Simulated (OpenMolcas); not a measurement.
**Ag⁵⁺ among point charges: CASSCF and CASPT2 levels and susceptibility**

Aim: the splitting of the states of Ag⁵⁺ in the field of 3 point charges, its lowest levels with spin-orbit coupling and its magnetic susceptibility.

Program: OpenMolcas 26.06. Level of theory: state-averaged CASSCF and CASPT2, spin-orbit coupling by RASSI with atomic mean-field integrals. These are calculated values, not measurements, unless marked.

### 1 Starting point

* Species: Ag⁵⁺ (silver, Z = 47, 42 electrons)
* Basis: ANO-RCC-VDZP [6s5p3d1f], 43 functions
* Scalar Hamiltonian: DKH2, point nucleus
* Inactive shells: 1s 2s 2p 3s 3p 3d 4s 4p
* Active space: 6 electrons in 5 orbitals (4d)
* Some configurations of this space: 4d6
* Orbitals: optimised for each spin and parity, averaged over all roots

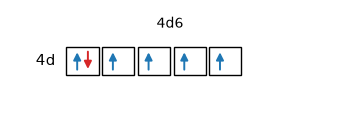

Occupation of the outer shells (arrows by Hund's rule).

The ion sits among 3 point charges of -3 e arranged as a planar triangle (D3h), 1.94 Å from the ion.

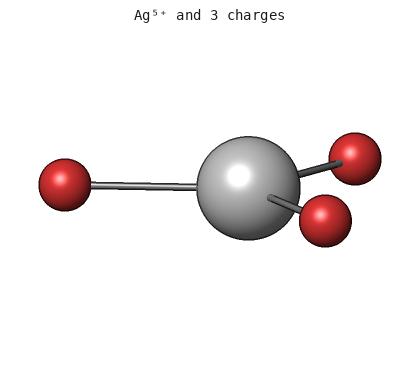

The ion and the point charges (red).

Each step is its own input file, run in one work folder so that later steps find the files of earlier ones. Labels, J, g values, rates, χT and fits are worked out afterwards by a script from the matrices that RASSI stores.

### 2 Basis and integrals

File a.inp:

```
&GATEWAY
Coord
1

Ag 0.0 0.0 0.0
Basis=ANO-RCC-VDZP
Group=NoSym
NoMove
AngMom=0.0 0.0 0.0
AMFI
XField
3 Angstrom 0
1.940000 0.000000 0.000000 -3.000000
-0.970000 1.680089 0.000000 -3.000000
-0.970000 -1.680089 0.000000 -3.000000
&SEWARD
```

Started as:

```
OMP_NUM_THREADS=1 MOLCAS_MEM=1689 MOLCAS_PROJECT=a pymolcas a.inp > a.log
```

Standard output:

```text
Basis set label: AG.ANO-RCC...6S5P3D1F.

      Electronic valence basis set:
      ------------------
      Associated Effective Charge  47.000000 au
      Associated Actual Charge     47.000000 au
      Nuclear Model: Point charge

      Shell  nPrim  nBasis  Cartesian Spherical Contaminant
         s      21       6        X
         p      18       5        X
         d      13       3                 X
         f       6       1                 X
                  Relativistic Douglas-Kroll-Hess integrals:
                    - DKH order of Hamiltonian: 2
                    - DKH order of Properties : 0
                  Atomic mean-field integrals
```

### 3 CASSCF: quintets, 5 roots

File a.inp:

```
&RASSCF
FileOrb=start.orb
Symmetry=1
Spin=5
nActEl=6 0 0
Inactive=18
Ras2=5
CIRoot=5 5 1
SDav=5
CIMx=300
Iter=120 100
PrWF=0.3
OrbListing=Nothing
MaxOrb=0
>>> COPY $Project.JobIph JOB001
```

start.orb holds the contracted functions of the basis, ordered by shell, or the orbitals of the step before.

Standard output, cut to the lines that bear on the results:

```text
[...]
      Number of active orbitals                  5
[...]
      Spin quantum number                      2.0
[...]
      Active orbitals                            5
[...]
      Number of CSFs                             5
      Number of root(s) required                 5
[...]
      Convergence after  7 iterations
[...]
      Natural orbitals and occupation numbers for root  1
      sym 1:   1.000000   1.000000   2.000000   1.000000   1.000000
      Natural orbitals and occupation numbers for root  2
      sym 1:   1.000000   1.000000   1.000000   2.000000   1.000000
      Natural orbitals and occupation numbers for root  3
      sym 1:   1.000000   2.000000   1.000000   1.000000   1.000000
::    RASSCF root number  1 Total energy:  -5317.79364484
::    RASSCF root number  2 Total energy:  -5317.77890484
::    RASSCF root number  3 Total energy:  -5317.77890484
::    RASSCF root number  4 Total energy:  -5317.71277650
::    RASSCF root number  5 Total energy:  -5317.71277649
```

### 4 CASSCF: triplets, 45 roots

File a.inp:

```
&RASSCF
FileOrb=start.orb
Symmetry=1
Spin=3
nActEl=6 0 0
Inactive=18
Ras2=5
CIRoot=45 45 1
SDav=45
CIMx=300
Iter=120 100
PrWF=0.3
OrbListing=Nothing
MaxOrb=0
>>> COPY $Project.JobIph JOB002
```

Standard output, cut to the lines that bear on the results:

```text
[...]
      Number of active orbitals                  5
[...]
      Spin quantum number                      1.0
[...]
      Active orbitals                            5
[...]
      Number of CSFs                            45
      Number of root(s) required                45
[...]
      Convergence after  7 iterations
[...]
      Natural orbitals and occupation numbers for root  1
      sym 1:   0.730867   1.387828   1.762608   1.387828   0.730868
      Natural orbitals and occupation numbers for root  2
      sym 1:   0.730874   1.387222   1.763806   1.387222   0.730875
      Natural orbitals and occupation numbers for root  3
      sym 1:   0.161516   1.890271   1.000036   1.890095   1.058083
::    RASSCF root number  1 Total energy:  -5317.69449022
::    RASSCF root number  2 Total energy:  -5317.69446932
::    RASSCF root number  3 Total energy:  -5317.69396622
[...]
::    RASSCF root number 27 Total energy:  -5317.59858959
::    RASSCF root number 28 Total energy:  -5317.59858959
::    RASSCF root number 29 Total energy:  -5317.59405696
::    RASSCF root number 30 Total energy:  -5317.59405696
```

### 5 CASSCF: singlets, 50 roots

File a.inp:

```
&RASSCF
FileOrb=start.orb
Symmetry=1
Spin=1
nActEl=6 0 0
Inactive=18
Ras2=5
CIRoot=50 50 1
SDav=50
CIMx=300
Iter=120 100
PrWF=0.3
OrbListing=Nothing
MaxOrb=0
>>> COPY $Project.JobIph JOB003
```

Standard output, cut to the lines that bear on the results:

```text
[...]
      Number of active orbitals                  5
[...]
      Spin quantum number                      0.0
[...]
      Active orbitals                            5
[...]
      Number of CSFs                            50
      Number of root(s) required                50
[...]
      Convergence after  7 iterations
[...]
      Natural orbitals and occupation numbers for root  1
      sym 1:   0.999315   1.001087   1.999196   1.001087   0.999315
      Natural orbitals and occupation numbers for root  2
      sym 1:   1.000000   1.000000   2.000000   1.000000   1.000000
      Natural orbitals and occupation numbers for root  3
      sym 1:   0.670314   1.530512   1.598349   1.530512   0.670314
::    RASSCF root number  1 Total energy:  -5317.63843112
::    RASSCF root number  2 Total energy:  -5317.63842865
::    RASSCF root number  3 Total energy:  -5317.63726227
[...]
::    RASSCF root number 27 Total energy:  -5317.55608208
::    RASSCF root number 28 Total energy:  -5317.55353450
::    RASSCF root number 29 Total energy:  -5317.55350632
::    RASSCF root number 30 Total energy:  -5317.51547525
```

### 6 RASSI: spin-orbit coupling between the states

File a.inp:

```
&RASSI
NrOfJobIphs=3 5 45 50
1 2 3 4 5
1 2 3 4 5 6 7 8 9 10 11 12 13 14 15 16 17 18 19 20 21 22 23 24 25 26 27
28 29 30 31 32 33 34 35 36 37 38 39 40 41 42 43 44 45
1 2 3 4 5 6 7 8 9 10 11 12 13 14 15 16 17 18 19 20 21 22 23 24 25 26 27
28 29 30 31 32 33 34 35 36 37 38 39 40 41 42 43 44 45 46 47 48 49 50
IphNames
JOB001
JOB002
JOB003
EJob
SpinOrbit
DIPRint=1.0
SOCoupling=1000.0
Subsets=2
Property=9
'ANGMOM' 1 'ANGMOM' 2 'ANGMOM' 3 'MLTPL  1' 1 'MLTPL  1' 2 'MLTPL  1' 3
'AMFI' 1 'AMFI' 2 'AMFI' 3
SOProperty=3
'ANGMOM' 1 'ANGMOM' 2 'ANGMOM' 3
```

Standard output, cut to the lines that bear on the results:

```text
SPIN-FREE ENERGIES:
  (Shifted by EMIN (a.u.) =      -5317.7936448423)
 SF State       Relative EMIN(au)   Rel lowest level(eV)    D:o, cm**(-1)      L_eff
     1             0.0000000000        0.0000000000              0.0000         2.0
     2             0.0147400020        0.4010958878           3235.0565         2.0
     3             0.0147400043        0.4010959491           3235.0570         2.0
     4             0.0808683469        2.2005398223          17748.5506         2.0
     5             0.0808683534        2.2005399990          17748.5520         2.0
     6             0.0991546249        2.6981347961          21761.9247         4.4
     7             0.0991755265        2.6987035566          21766.5121         4.4
     8             0.0996786177        2.7123933665          21876.9279         4.0
     9             0.0996786233        2.7123935193          21876.9291         4.0
    10             0.1091072889        2.9689605807          23946.2820         3.2
[...]
Eigenvalues of complex Hamiltonian:
   -----------------------------------
  (Shifted by EMIN (a.u.) =      -5317.7936448423)
 SO State       Relative EMIN(au)   Rel lowest level(eV)    D:o, cm**(-1)     J-value
     1            -0.0094640484        0.0000000000              0.0000         3.8
     2            -0.0086207813        0.0229464681            185.0757         3.6
     3            -0.0086207808        0.0229464822            185.0759         3.6
     4            -0.0059250461        0.0963011599            776.7212         3.1
     5            -0.0059250461        0.0963011604            776.7212         3.1
     6             0.0056454016        0.4111490809           3316.1410         2.3
     7             0.0056454303        0.4111498616           3316.1473         2.3
     8             0.0107103190        0.5489725045           4427.7619         2.1
     9             0.0107103190        0.5489725037           4427.7618         2.1
    10             0.0134683069        0.6240211785           5033.0702         2.5
    11             0.0134683085        0.6240212218           5033.0706         2.5
[...]
```

Time for these steps: 20 s (1 thread of Arm Neoverse V2, shared host).

States without spin-orbit coupling:

```tsv
state	degeneracy	E (cm-1)	free-ion L (%)
5A1	1	0	D (100)
5E	2	3235	D (100)
5E	2	17749	D (100)
3A1	1	21762	H (51)
3A2	1	21767	H (51)
3E	2	21877	G (42)
3E	2	23946	G (33)
3E	2	24766	H (73)
3E	2	26182	H (100)
3A2	1	27993	F (57)
3E	2	28218	H (48)
3E	2	28225	F (53)
3A2	1	30861	H (61)
3A1	1	30945	G (75)
3E	2	31844	P (67)
3A2	1	32774	F (94)
3A1	1	32796	F (94)
1A1	1	34065	I (100)
1A2	1	34066	I (100)
1A1	1	34322	G (73)
1E	2	36036	G (73)
1E	2	37216	I (100)
3A2	1	37438	P (44)
1E	2	37518	G (40)
```

With spin-orbit coupling:

```
E (cm-1)  Degeneracy  Label  2S+1                g
     0.0           1     A1     5                 
   185.1           2      E     5   0.00 0.00 3.77
   776.7           2      E     5   0.00 0.00 7.57
    3316           2            5   0.00 0.00 9.94
    4428           2      E     5   0.00 0.00 6.36
    5033           2      E     5   0.00 0.00 2.65
    5296           1     A2     5                 
    6147           1     A1     5                 
    6316           2      E     5   0.00 0.00 5.51
   16302           2      E     5  0.00 0.00 11.89
   17916           1     A1     5                 
   17916           1     A2     5                 
   19118           2      E     5   0.00 0.00 4.04
   19845           2      E     3   0.00 0.00 0.40
   20166           2      E     3   0.00 0.00 2.95
   20425           1     A1     3                 
   20474           2      E     5   0.00 0.00 0.17
   21091           1     A2     5                 
   21543           1     A2     3                 
   21549           1     A1     3                 
   21890           1     A1     5                 
   23071           1     A2     3                 
   23194           2      E     3   0.00 0.00 9.21
   24789           2      E     3   0.00 0.00 3.58
```

The table of states holds 24 of 67 computed; the rest, higher up, is left out. Labels of spin-orbit levels are those of the rotation subgroup (D3 for D3h). Principal g values are given for doublets only; a zero marks a field direction without first-order Zeeman splitting.

Powder χT (cm³ K/mol): 0.08 at 2 K, 0.19 at 5 K, 0.38 at 10 K, 0.75 at 20 K, 1.86 at 50 K, 3.18 at 100 K, 3.78 at 150 K, 4.08 at 200 K, 4.25 at 250 K, 4.36 at 300 K.

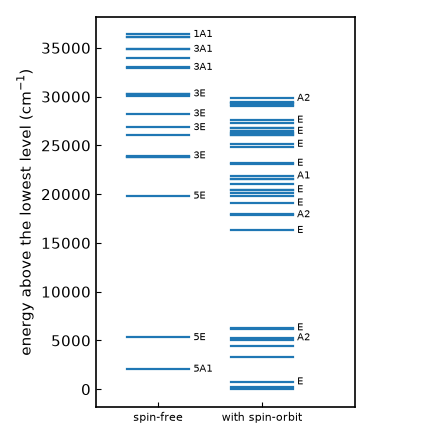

The states in the field without (left) and with (right) spin-orbit coupling.

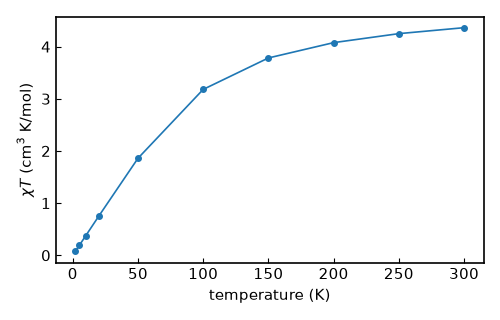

χT against temperature.

[end of part 1 of 2]
